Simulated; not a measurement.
# Geometry relaxation of Co$_{3}$O$_{4}$ (part 1 of 3)

- system: Co$_{3}$O$_{4}$ (Fd-3m, 14 atoms in the cell)
- method: DFT PBE+U, scalar-relativistic, plane waves, PAW, Ueff = 3.3 eV on Co d, spin-polarised

The structure derives from an entry of the Crystallography Open Database. Figures and captions count atoms from 1; the log counts them from 0 in places.

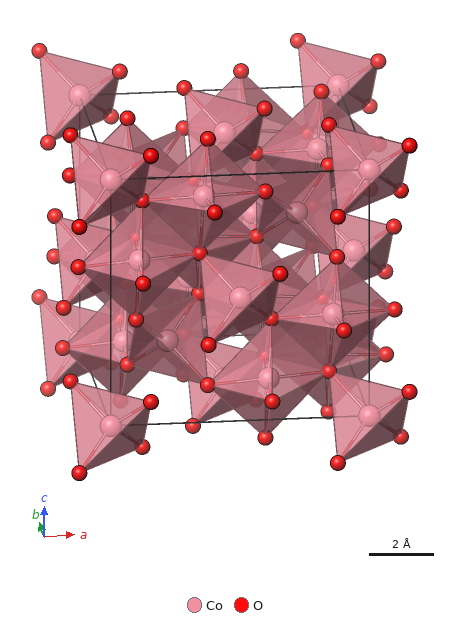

Figure 1. The input geometry (polyhedral view of the cell 4 times as large as that of the calculation, set on its symmetry axes, seen at an oblique angle; polyhedra are completed across the faces of the cell).

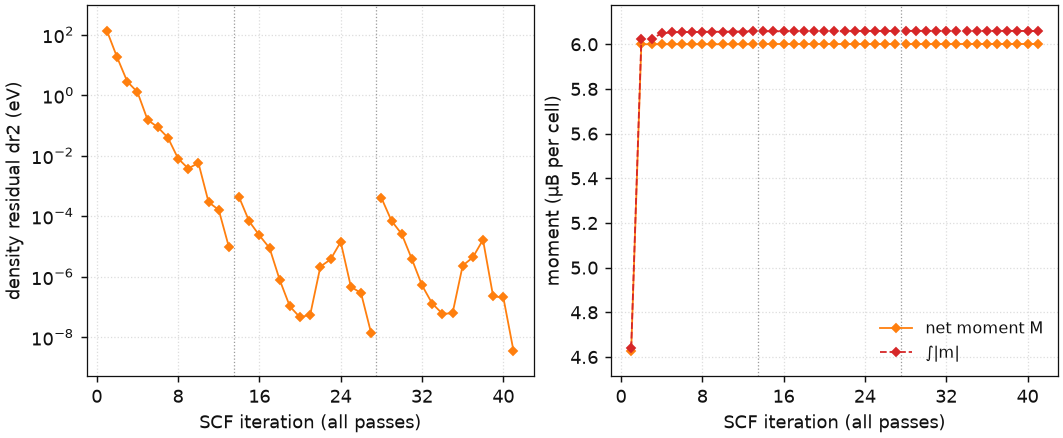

Figure 2. Convergence of the self-consistent field: density residual dr2 and magnetic moment against the SCF iteration. The dotted lines part the SCF passes of the relaxation: geometry steps, rejected trials and re-solves on a re-selected basis. The passes take 13, 14 and 14 iterations. The net moment goes from 4.6 to 6.0 μB per cell.

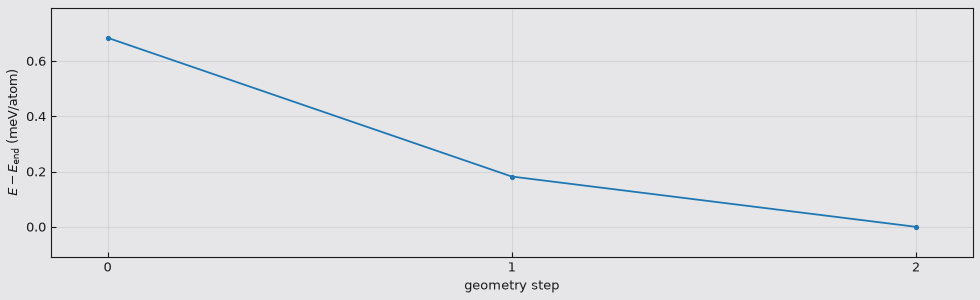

Figure 3. Progress of the relaxation, step by step (the first geometry is step 0 here and step 1 in the log). The largest moves, 0.010 Å, are those of 8 atoms (O7, O8, O9, O10 and others). Co stays in place. The cell doesn't change. Distances before and after: Co5–O10 1.970 → 1.980 Å, Co1–O10 1.946 → 1.941 Å. The space group stays Fd-3m (No. 227). After 2 geometry steps the energy has fallen by 0.7 meV per atom. Largest force component: 0.14 eV/Å at the start, under 0.0001 eV/Å at the end. (Atoms are counted from 1 in the order of the input.)

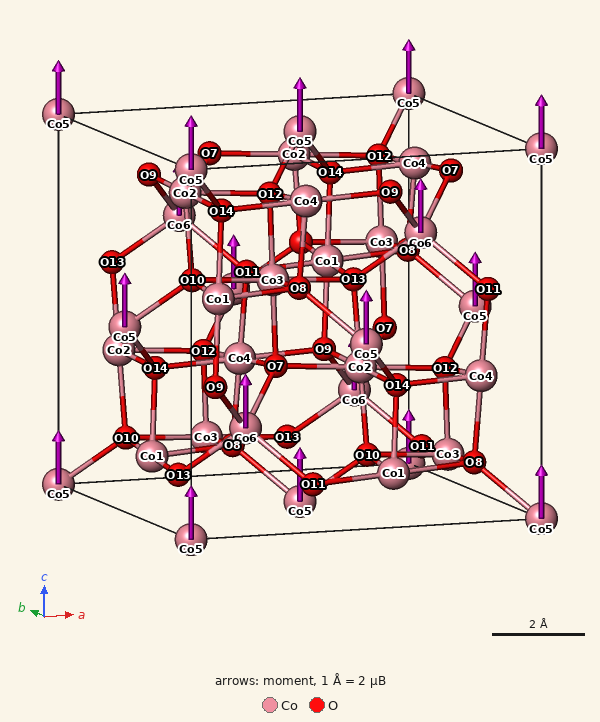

Figure 4. Magnetic moments of the sites as pink arrows (ball-and-stick view of the cell 4 times as large as that of the calculation, set on its symmetry axes, seen slightly off an axis; atoms are numbered from 1 in the order of the input); small moments hardly show. The run is collinear, so the axis drawn is arbitrary. Site moments: Co5, Co6 (2.43 μB); Co1, Co2, Co3, Co4 (0.06 μB). They are counted near the atoms and needn't add up to the moment of the cell.

The input and output of the run follow.

Input:
```yaml
crystal:
  lattice:
    - [0.0, 4.1022438512, 4.1022438512]
    - [4.1022438512, 0.0, 4.1022438512]
    - [4.1022438512, 4.1022438512, 0.0]
  atoms:
    - { symbol: Co, position: [0.625, 0.625, 0.625], spin: 0.07 }
    - { symbol: Co, position: [0.125, 0.625, 0.625], spin: 0.07 }
    - { symbol: Co, position: [0.625, 0.625, 0.125], spin: 0.07 }
    - { symbol: Co, position: [0.625, 0.125, 0.625], spin: 0.07 }
    - { symbol: Co, position: [-7.98e-08, 7.98e-08, 7.98e-08], spin: 2.62 }
    - { symbol: Co, position: [0.2500000798, 0.2499999202, 0.2499999202], spin: 2.62 }
    - { symbol: O, position: [0.3886397456, 0.3886397581, 0.3886397593] }
    - { symbol: O, position: [0.415919263, 0.8613602407, 0.8613602419] }
    - { symbol: O, position: [0.38863978, 0.3886397929, 0.8340806494] }
    - { symbol: O, position: [0.8613602223, 0.4159193506, 0.8613602071] }
    - { symbol: O, position: [0.834080737, 0.3886397593, 0.3886397581] }
    - { symbol: O, position: [0.8613602544, 0.8613602419, 0.8613602407] }
    - { symbol: O, position: [0.3886397777, 0.8340806494, 0.3886397929] }
    - { symbol: O, position: [0.86136022, 0.8613602071, 0.4159193506] }
basis:
  ecutwfc: 420
  ecutrho_ratio: 4
kpoints:
  mp_grid: { grid: [4, 4, 4] }
hamiltonian:
  xc: pbe
  hubbard:
    sites:
      - { species: Co, l: d, u_eff: 3.3, starting_ns: start.occupation_matrices }
    ns_hold: { iters: 6 }
scf:
  occupations: { method: gaussian, width: 0.05 }
  lower_state_search: "off"
output:
  forces: true
  stress: true
  eigenvalues: true
  populations: true
magnetization:
  spin_polarized: true
relax:
  f_tol: 0.04
  max_steps: 40
```

Launched with:
```bash
dft run input.yaml --threads 4 --pin off --max-ram 10240MiB --backend cpu --events-out ev --progress --plain --runs-dir out
```

What the program printed:
```
Warning: the atoms were moved onto the symmetric positions of the space group found under crystal.symmetry.tolerance 1.0e-5 (fractional; no operation is sought that the atoms, as they stand in a round, miss by more than twice it, and no atom is moved by as much as it), and the run uses the moved positions. Before a round's move an operation carried an atom to 1.31e-6 Å from where it should land, the largest such distance. Atom 4 (counting from 0) moved farthest, by 6.55e-7 Å; the longest move in fractions of the cell, of whichever atom, is 0.01 of the tolerance, in 1 round. To run the atoms as typed, lower crystal.symmetry.tolerance until the operations that they miss are no longer found, or set crystal.symmetry.detect: false (a key that needs symmetry detection or time reversal refuses this as the deck is read). The positions used, in the order of the run's atom list: position: [0.625, 0.625, 0.625]; position: [0.125, 0.625, 0.625]; position: [0.625, 0.625, 0.125]; position: [0.625, 0.125, 0.625]; position: [3.9314015160293685e-17, 2.4223196762672265e-17, 2.4223196762672265e-17]; position: [0.25, 0.25, 0.25]; position: [0.3886397689333333, 0.38863976893333335, 0.38863976893333335]; position: [0.4159193068, 0.8613602310666667, 0.8613602310666667]; position: [0.3886397689333333, 0.38863976893333335, 0.8340806932]; position: [0.8613602310666667, 0.41591930680000005, 0.8613602310666667]; position: [0.8340806932, 0.38863976893333335, 0.38863976893333335]; position: [0.8613602310666667, 0.8613602310666667, 0.8613602310666667]; position: [0.3886397689333333, 0.8340806932, 0.38863976893333335]; position: [0.8613602310666667, 0.8613602310666667, 0.41591930680000005];
Warning: crystal.symmetry: narrowed to the stabiliser of the occupation matrices — unitary ops 48 → 8; lowered by the specified shells (site 0, l: d), (site 1, l: d), (site 2, l: d), (site 3, l: d); largest admitted image defect 7.5e-7, smallest excluded 1.1e-6 — at a rounding scale rather than a splitting's, so precision (not physics) most likely lowered the group: (i) a fixed point transcribed at too few decimals — re-emit the block at full precision (to 7 decimals or more, rounded to nearest) from a symmetrised source (a converged report's `n_mat` / `n_mat_spinor`) (of a frozen-density pass: in the run whose state it reads); (ii) an ideal-frame block (an integer orbital projector, an idealised texture) on a cell whose axes stand turned off the Cartesian frame, by the skew part of `crystal.lattice` components quoted to fewer than ~8 significant digits (a pasted vc-relax cell, a converted CIF) or by a rigid turn of the whole cell — no re-emission of the block helps: idealise the lattice (type its vectors, and each `position_ang` with them, on the ideal axes at full precision, or, with the positions in fractional coordinates, give it by lengths and angles where the standard orientation, in which the cell is then laid, is the block's frame; more digits alone cure only the first) (of a frozen-density pass: in the run whose state it reads); (iii) or the lowering is deliberate and this small, and then it is physics — the group the occupation matrices admit
Warning: output.stress: scf.convergence.dr2_threshold = 1e-7 eV (the SCF's general default) is looser than the 1.4e-9 eV advised for a printed stress (1e-10 eV for each atom of the cell: 14). What an SCF threshold leaves in a stress goes as its square root, and in the free energy as the threshold itself, and one threshold admits the most on a small cell: of the crystals measured, under no hybrid functional and no lock of the moments, on runs that ended without the residual-converged pass, on stresses that held no estimate of that error, the worst erred by over 100 MPa in a component at 1e-7 eV an atom and by under 5 at 1e-10. Every solve of this run answers to scf.convergence.dr2_threshold, and the tensor of one is reported: a single SCF on the reported geometry and on this run's grids (its basis.xc_grid and basis.ecutrho_ratio typed), with scf.convergence.dr2_threshold at 1.4e-9 eV or tighter, prints it and tightens no other solve. Else set scf.convergence.dr2_threshold to 1.4e-9 eV or tighter. The threshold is an SCF's pass mark: one that does not reach it within its budget of iterations ends unconverged, or closes short of it on a stop that the run arms, and scf.convergence.dr2_threshold's page says what that costs each kind of run
Co: projections on atomic orbitals take those of the free atom [Ne] 3s2 3p6 3d7 4s2, of charge +0.00 (hamiltonian.pseudopotentials.projection_atoms); the dataset's partial waves leave at most 1.4e-6 of an orbital's norm unspanned inside its sphere
O: projections on atomic orbitals take those of the free atom [He] 2s2 2p4, of charge +0.00 (hamiltonian.pseudopotentials.projection_atoms); the dataset's partial waves leave at most 1.9e-8 of an orbital's norm unspanned inside its sphere
hamiltonian.hubbard.sites[].starting_ns: atoms 0, 1, 2, 3, 4, 5 take their starting occupation matrices from start.occupation_matrices, whose run converged (SHA-256 )
Engine: dft, x86_64-unknown-linux-gnu
Pseudopotentials: kind: paw
Pseudopotential: Co, paw, valence charge 17, recommended cutoff 420 eV (normal), Co.paw
Pseudopotential: O, paw, valence charge 6, recommended cutoff 420 eV (normal), O.paw
Functional definition: PBE
  parameter kappa = 0.804
  parameter beta = 0.06672455060314922
  exchange = pbe_x(kappa = kappa, mu = beta*pi^2/3)
  correlation = pbe_c(beta = beta)
Crystal: 14 atoms, lattice volume = 138.068 Å³
Basis set: ecut = 420 eV, 2733 PW (Γ), exchange–correlation on 80×80×80 points (8 copies of the dense FFT grid, shifted against one another)
Bands: 94, of which v1, the nominal top of the filled ones, is band 75 counted from 1 (74 counted from 0)
Symmetry: 8 space group operations
k-points: 14 of 64
Non-local potential: Co, projectors of the file, l = 0: 3, l = 1: 2, l = 2: 3, l = 3: 1
Non-local potential: O, projectors of the file, l = 0: 2, l = 1: 2, l = 2: 1
PAW form: soft (Blöchl's): semilocal exchange-correlation on the pseudo side does not see the compensation charge
PAW one-centre angular grid: Co, 590 points (default); XC on 64 Gauss nodes
PAW one-centre angular grid: O, 110 points (default); XC on 64 Gauss nodes
Initial density: superposition of atomic densities (chi_scale 0.1, normalization cell, long waves kept (reshape's long-wave potential 0.03 eV rms))
Starting moments: Σ|m| = 5.52 μB on 6 of 14 sites
Initial wavefunctions: pseudopotential atomic-orbital guess
Functional: x = pbe(κ = 0.804, μ = 0.2195149727645171), c = pbe(β = 0.06672455060314922)
```

Timing: the PBE+U relaxation behind this (14 atoms in its input) took 29 s (wall time) on 4 threads of Intel Xeon Platinum 8375C (Ice Lake), with a peak memory of 0.9 GiB. The host was shared with other jobs. The program was a development build.
